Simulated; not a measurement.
Run report: AlH$_{5}$SO$_{2}$, nudged elastic band

The run: nudged elastic band of AlH$_{5}$SO$_{2}$. Method and program: RKS PBE0-D4/def2-SVP.

Figures and captions count atoms from 1; the log counts them from 0 in places.

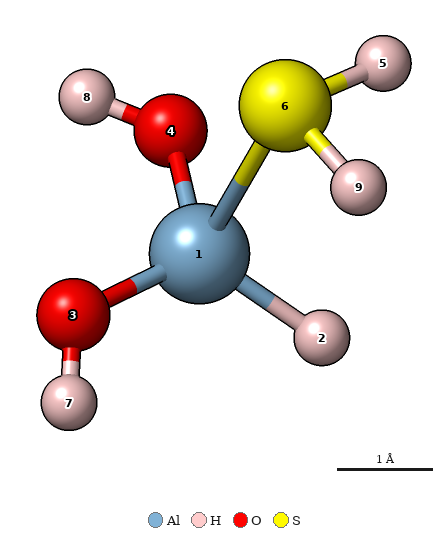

Fig. 1: The input geometry (ball-and-stick view, seen at a tilt; atoms are numbered from 1 in the order of the input). Sticks mark near contacts. Bond lengths as drawn: Al–H 1.59 Å, Al–O 1.71 Å, Al–S 2.57 Å, H–O 0.95 to 0.96 Å and H–S 1.34 Å.

## The input
```yaml
crystal:
  periodic: [false, false, false]
  atoms:
    - {symbol: Al, position_ang: [-0.700578, 0.140760, 0.161010]}
    - {symbol: H, position_ang: [-1.232572, 1.091862, -0.991195]}
    - {symbol: O, position_ang: [-1.116000, -1.521343, 0.173161]}
    - {symbol: O, position_ang: [-0.281096, 0.870315, 1.650825]}
    - {symbol: H, position_ang: [1.997675, 1.210971, -0.566280]}
    - {symbol: S, position_ang: [1.753606, -0.110304, -0.559982]}
    - {symbol: H, position_ang: [-1.751737, -1.889879, -0.436512]}
    - {symbol: H, position_ang: [-0.275528, 0.368549, 2.464147]}
    - {symbol: H, position_ang: [1.606227, -0.161031, -1.895174]}
basis:
  gaussian: {orbitals: def2-SVP}
hamiltonian: {xc: pbe0, dispersion: d4}
neb:
  images: 5
  climbing: true
  max_iterations: 40
  initial_path: idpp
  final_atoms:
    - {symbol: Al, position_ang: [0.101949, -0.359460, 0.304857]}
    - {symbol: H, position_ang: [-0.770356, 1.790740, -0.589333]}
    - {symbol: O, position_ang: [-0.835659, -1.339464, -0.701496]}
    - {symbol: O, position_ang: [-0.572493, 0.355238, 1.682096]}
    - {symbol: H, position_ang: [-0.435569, 1.565984, -1.223427]}
    - {symbol: S, position_ang: [2.232282, -0.230364, -0.125029]}
    - {symbol: H, position_ang: [-1.764019, -1.505011, -0.546256]}
    - {symbol: H, position_ang: [-0.069785, 0.798024, 2.362615]}
    - {symbol: H, position_ang: [2.113648, -1.075789, -1.164028]}
```

Hardware: 4 threads of Intel Xeon @ 2.50GHz, 180 GiB of memory available, shared host.

Command:
```bash
dft run in.yaml --threads 4 --pin off --events-out ev --progress --plain --max-ram 9574MiB
```

## Output
```
Functional definition: PBE0
  name "PBE0"
  cite "Adamo & Barone, J. Chem. Phys. 110, 6158 (1999) doi:10.1063/1.478522"
  cite "Perdew, Burke & Ernzerhof, Phys. Rev. Lett. 77, 3865 (1996) doi:10.1103/PhysRevLett.77.3865"
  parent pbe
  parameter a = 0.25
  parameter kappa = 0.804
  parameter beta = 0.06672455060314922
  exchange = (1 - a)*pbe_x(kappa = kappa, mu = beta*pi^2/3) + a*exact_x
  correlation = pbe_c(beta = beta)
892 factors; integrals over basis functions are off by at most 3.4e-4 eV
mean field evaluation 1: about -21581.7783 eV, gradient 7.1e1 eV
mean field evaluation 2: about -21563.0745 eV, gradient 1.2e2 eV
mean field evaluation 4: about -21590.7023 eV, gradient 2.0e0 eV
mean field evaluation 8: about -21590.7115 eV, gradient 4.3e-2 eV
mean field -21590.71152040 eV, -793.4440136647 hartree, gradient 6.5e-5 eV, S^2 0.000000; 0 other end points of the search recorded, 0 dependent functions left out
the calculation of the forces begins
reference -21590.71154955 eV, -793.4440147362 hartree; 25, 25 occupied and 64, 64 virtual orbitals, 892 factors
893 factors; integrals over basis functions are off by at most 8.0e-4 eV
mean field evaluation 16: about -21567.1205 eV, gradient 1.1e2 eV
mean field -21591.19492751 eV, -793.4617785483 hartree, gradient 1.1e-5 eV, S^2 0.000000; 0 other end points of the search recorded, 0 dependent functions left out
[... from here on the field's lines of each further geometry are left out, up to the last ...]
WARN: NEB end point (image 0): max|allowed force component| = 2.103e-1 eV/Å (the criterion of neb.relax_end_points is 1.000e-2). That is over neb.f_tol: it is no minimum, so the barrier can be far off. Relax it first
WARN: NEB end point (image 6): max|allowed force component| = 3.362e-1 eV/Å (the criterion of neb.relax_end_points is 1.000e-2). That is over neb.f_tol: it is no minimum, so the barrier can be far off. Relax it first
NEB iter   1: max|band force component| = 3.953e0 eV/Å  barrier→ = 3.5091 eV  barrier← = 3.9931 eV  Δτ_max = 0.2000 Å  (184 SCF iters)
NEB iter   2: max|band force component| = 3.530e0 eV/Å  barrier→ = 2.0944 eV  barrier← = 2.5785 eV  Δτ_max = 0.2000 Å  (143 SCF iters)
NEB iter   3: max|band force component| = 3.607e0 eV/Å  barrier→ = 1.2354 eV  barrier← = 1.7194 eV  Δτ_max = 0.1007 Å  (137 SCF iters)
NEB iter   4: max|band force component| = 3.084e0 eV/Å  barrier→ = 0.9738 eV  barrier← = 1.4578 eV  Δτ_max = 0.2000 Å  (131 SCF iters)
NEB iter   5: max|band force component| = 8.087e-1 eV/Å  barrier→ = 0.5868 eV  barrier← = 1.0708 eV  Δτ_max = 0.2000 Å  (124 SCF iters)
NEB iter   6: max|band force component| = 7.937e-1 eV/Å  barrier→ = 0.5284 eV  barrier← = 1.0124 eV  Δτ_max = 0.1110 Å  (125 SCF iters)
NEB iter   7: max|band force component| = 6.013e-1 eV/Å  barrier→ = 0.4498 eV  barrier← = 0.9338 eV  Δτ_max = 0.1520 Å  (122 SCF iters)
NEB iter   8: max|band force component| = 5.756e-1 eV/Å  barrier→ = 0.4363 eV  barrier← = 0.9203 eV  CI = image 3  Δτ_max = 0.2000 Å  (121 SCF iters)
NEB iter   9: max|band force component| = 6.403e-1 eV/Å  barrier→ = 0.5708 eV  barrier← = 1.0548 eV  CI = image 3  Δτ_max = 0.0993 Å  (126 SCF iters)
NEB iter  10: max|band force component| = 3.510e-1 eV/Å  barrier→ = 0.5392 eV  barrier← = 1.0233 eV  CI = image 3  Δτ_max = 0.0479 Å  (119 SCF iters)
NEB iter  11: max|band force component| = 1.273e-1 eV/Å  barrier→ = 0.5289 eV  barrier← = 1.0129 eV  CI = image 3  Δτ_max = 0.1005 Å  (120 SCF iters)
NEB iter  12: max|band force component| = 1.028e-1 eV/Å  barrier→ = 0.5271 eV  barrier← = 1.0111 eV  CI = image 3  Δτ_max = 0.0286 Å  (126 SCF iters)
NEB iter  13: max|band force component| = 1.129e-1 eV/Å  barrier→ = 0.5247 eV  barrier← = 1.0087 eV  CI = image 3  Δτ_max = 0.0144 Å  (117 SCF iters)
NEB iter  14: max|band force component| = 1.065e-1 eV/Å  barrier→ = 0.5238 eV  barrier← = 1.0078 eV  CI = image 3  Δτ_max = 0.0288 Å  (121 SCF iters)
NEB iter  15: max|band force component| = 9.498e-2 eV/Å  barrier→ = 0.5217 eV  barrier← = 1.0057 eV  CI = image 3  Δτ_max = 0.0575 Å  (117 SCF iters)
NEB iter  16: max|band force component| = 7.043e-2 eV/Å  barrier→ = 0.5185 eV  barrier← = 1.0026 eV  CI = image 3  Δτ_max = 0.0413 Å  (117 SCF iters)
NEB iter  17: max|band force component| = 6.526e-2 eV/Å  barrier→ = 0.5172 eV  barrier← = 1.0012 eV  CI = image 3  Δτ_max = 0.0493 Å  (118 SCF iters)
the calculation of the forces begins
reference -21591.20422199 eV, -793.4621201141 hartree; 25, 25 occupied and 64, 64 virtual orbitals, 894 factors
these checks for a lower state are left out or cut short: stability, starts, cluster_reference, orbital_swaps, neighbouring_geometries, increment
894 factors; integrals over basis functions are off by at most 7.9e-4 eV
mean field -21591.19261201 eV, -793.4616934555 hartree, gradient 9.8e-7 eV, S^2 0.000000; 0 other end points of the search recorded, 0 dependent functions left out
the calculation of the forces begins
reference -21591.19263917 eV, -793.4616944534 hartree; 25, 25 occupied and 64, 64 virtual orbitals, 894 factors
NEB iter  18: max|band force component| = 4.216e-2 eV/Å  barrier→ = 0.5167 eV  barrier← = 1.0007 eV  CI = image 3  CI's point: of a kind that is not told: the force calls were inconclusive, a negative curvature could not be distinguished from the path's own, the only one lies far off the path, or fixed occupations may fill a level only in part  Δτ_max = 0.0000 Å  (970 SCF iters)
```

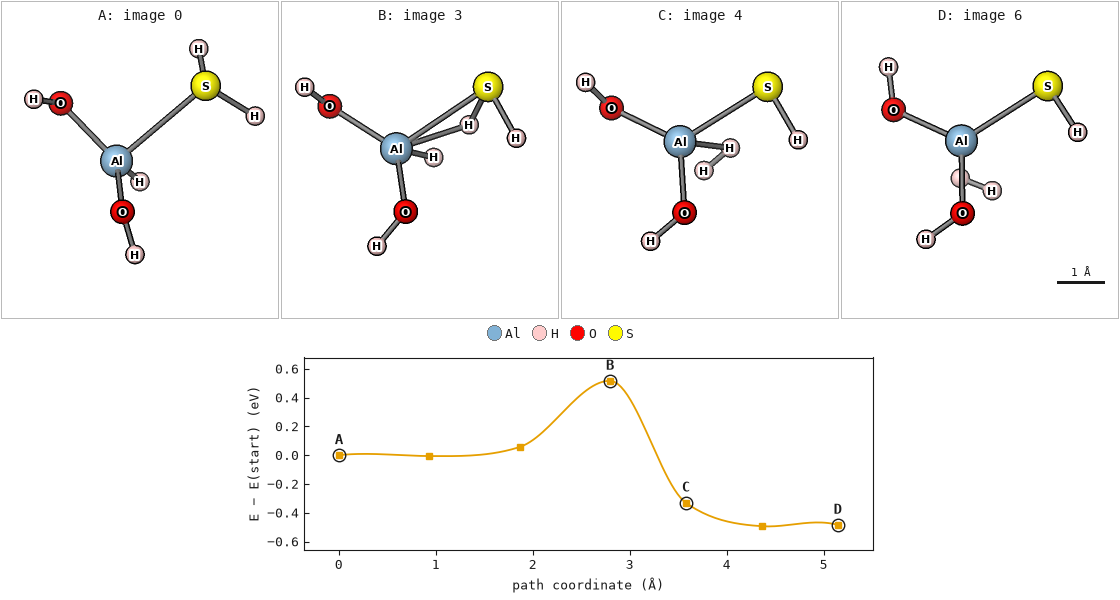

Fig. 2: Images of the last band (counted from 0; ball-and-stick, seen at a tilt) above the energy along the path; the line is a cubic interpolation that uses the forces. The highest image is number 3, 0.517 eV above the start and 1.001 eV above the end (the climbing image); the end lies 0.484 eV below the start. The path is 5.14 Å long. The band converged in 18 iterations. The end points carry forces over 0.1 eV/Å, so they aren't fully relaxed minima and the barriers are approximate.

```
Total energy: -21590.33950693 eV, -793.4303424220 hartree
Atom 0 at    -0.319631     0.137007     0.188385 Å, force    -0.004034    -0.019085    -0.010937 eV/Å
Atom 1 at    -0.102243     1.500446    -0.797403 Å, force     0.000974     0.003200    -0.000745 eV/Å
Atom 2 at    -1.005312    -1.193010    -0.638205 Å, force     0.007646    -0.002014     0.011552 eV/Å
Atom 3 at    -0.681514     0.679759     1.761139 Å, force    -0.003041     0.021685     0.007913 eV/Å
Atom 4 at     0.990414     1.048016    -0.773314 Å, force    -0.005879     0.001278    -0.006480 eV/Å
Atom 5 at     2.014739    -0.068875    -0.279606 Å, force     0.004643    -0.001654     0.009433 eV/Å
Atom 6 at    -1.944902    -1.378881    -0.670525 Å, force    -0.005558     0.006892    -0.005408 eV/Å
Atom 7 at    -0.666983     0.132785     2.547488 Å, force     0.004867    -0.013159    -0.002754 eV/Å
Atom 8 at     1.715429    -0.857347    -1.337959 Å, force     0.000381     0.002857    -0.002574 eV/Å
Dipole moment:    -0.103573    -0.243510    -0.045678 e Å
```

## The last band as extended XYZ (Å, eV, eV/Å)
```
9
Properties=species:S:1:pos:R:3:forces:R:3 image=0 energy=-21590.85614
Al   -0.7006    0.1408    0.1610   -0.0459   0.0400  -0.0637
H    -1.2326    1.0919   -0.9912    0.0194   0.0518  -0.0441
O    -1.1160   -1.5213    0.1732    0.0426  -0.1161   0.0656
O    -0.2811    0.8703    1.6508    0.0336   0.1561   0.0081
H     1.9977    1.2110   -0.5663    0.0532   0.2019   0.0062
S     1.7536   -0.1103   -0.5600    0.0375  -0.1535   0.1652
H    -1.7517   -1.8899   -0.4365   -0.1332  -0.1005  -0.0802
H    -0.2755    0.3685    2.4641    0.0067  -0.0638   0.1531
H     1.6062   -0.1610   -1.8952   -0.0139  -0.0159  -0.2103
9
Properties=species:S:1:pos:R:3:forces:R:3 image=1 energy=-21590.86225
Al   -0.6540    0.2717    0.1565    0.0083   0.0021  -0.0139
H    -1.0127    1.4238   -0.8747    0.0016   0.0057   0.0024
O    -0.9440   -1.3872   -0.2339   -0.0245   0.0061   0.0087
O    -0.5590    0.7978    1.7888    0.0160  -0.0377  -0.0136
H     2.0779    1.1494   -0.9213   -0.0009  -0.0076  -0.0071
S     1.8096   -0.1031   -0.4891    0.0097   0.0190   0.0067
H    -1.8163   -1.7841   -0.2103    0.0108  -0.0083  -0.0060
H    -0.4062    0.1849    2.5103   -0.0074   0.0193   0.0081
H     1.5049   -0.5534   -1.7262   -0.0137   0.0013   0.0147
9
Properties=species:S:1:pos:R:3:forces:R:3 image=2 energy=-21590.79941
Al   -0.5335    0.2964    0.1896   -0.0686   0.0437   0.0099
H    -0.6504    1.5545   -0.7763   -0.1319   0.0278   0.0243
O    -0.9401   -1.2731   -0.4119    0.0145   0.0044   0.0338
O    -0.5937    0.7075    1.8501   -0.0050  -0.0076   0.0128
H     1.5652    1.0714   -1.1572    0.2193  -0.0051  -0.0804
S     1.9436   -0.0004   -0.4220   -0.0102   0.0018  -0.0061
H    -1.8494   -1.5729   -0.4693    0.0144  -0.0192  -0.0060
H    -0.5063    0.0921    2.5783   -0.0070  -0.0329  -0.0019
H     1.5646   -0.8756   -1.3814   -0.0253  -0.0129   0.0135
9
Properties=species:S:1:pos:R:3:forces:R:3 image=3 energy=-21590.33948
Al   -0.3196    0.1370    0.1884   -0.0040  -0.0191  -0.0109
H    -0.1022    1.5004   -0.7974    0.0010   0.0032  -0.0007
O    -1.0053   -1.1930   -0.6382    0.0076  -0.0020   0.0116
O    -0.6815    0.6798    1.7611   -0.0030   0.0217   0.0079
H     0.9904    1.0480   -0.7733   -0.0059   0.0013  -0.0065
S     2.0147   -0.0689   -0.2796    0.0046  -0.0017   0.0094
H    -1.9449   -1.3789   -0.6705   -0.0056   0.0069  -0.0054
H    -0.6670    0.1328    2.5475    0.0049  -0.0132  -0.0028
H     1.7154   -0.8573   -1.3380    0.0004   0.0029  -0.0026
9
Properties=species:S:1:pos:R:3:forces:R:3 image=4 energy=-21591.18609
Al   -0.0957   -0.1539    0.2621    0.1787  -0.2590   0.0414
H    -0.0165    1.6748   -0.7810   -0.0393   0.1057  -0.0445
O    -0.9639   -1.0615   -0.8859   -0.0099   0.0780  -0.0213
O    -0.7985    0.5718    1.6365    0.0323  -0.0392  -0.0582
H     0.7142    1.3966   -0.7089   -0.2842   0.2657  -0.0793
S     2.0863   -0.4133    0.0763    0.0542  -0.2073   0.1200
H    -1.9127   -1.1910   -0.9108    0.0071   0.0502   0.0100
H    -0.9177    0.1136    2.4703    0.0083   0.0682   0.0006
H     1.9043   -0.9372   -1.1585    0.0529  -0.0623   0.0313
9
Properties=species:S:1:pos:R:3:forces:R:3 image=5 energy=-21591.34949
Al   -0.1152   -0.3224    0.2391   -0.0010  -0.0045   0.0023
H    -0.1015    1.8144   -0.7256   -0.0194   0.0133  -0.0054
O    -0.8570   -0.8911   -1.1782    0.0055   0.0027  -0.0203
O    -1.0741    0.2119    1.5354    0.0038  -0.0265  -0.0006
H     0.6373    1.6525   -0.5956   -0.0152   0.0162  -0.0033
S     2.0460   -0.6147    0.4005    0.0007  -0.0157   0.0114
H    -1.8038   -0.9992   -1.2793   -0.0008   0.0095  -0.0020
H    -0.8323    0.2598    2.4600    0.0176   0.0223   0.0073
H     2.1005   -1.1113   -0.8563    0.0088  -0.0174   0.0106
9
Properties=species:S:1:pos:R:3:forces:R:3 image=6 energy=-21591.34016
Al   -0.0907   -0.4241    0.2108    0.2367   0.0113   0.0010
H    -0.1390    2.0105   -0.2931   -0.2905   0.0920   0.3362
O    -0.7414   -0.9039   -1.2719    0.0502  -0.0796  -0.1589
O    -1.0909    0.1766    1.4360   -0.1676   0.0859   0.0368
H     0.3630    1.8257   -0.8208    0.2867  -0.1238  -0.2931
S     2.0268   -0.8042    0.5452    0.0114   0.0634   0.1421
H    -1.6724   -0.8354   -1.4766   -0.1593  -0.0188  -0.0786
H    -0.8110    0.3295    2.3361   -0.0026   0.0546   0.1915
H     2.1556   -1.3748   -0.6657    0.0350  -0.0851  -0.1770
```

## Summary

| quantity | value |
| --- | --- |
| outcome | converged |
| highest image above the start | 0.517 eV |
| highest image above the end | 1.001 eV |
| dipole moment (one image of the band) | 1.29 D |
| wall time | 4.2 min (CPU time 13 min) |
| peak memory | 0.45 GiB |
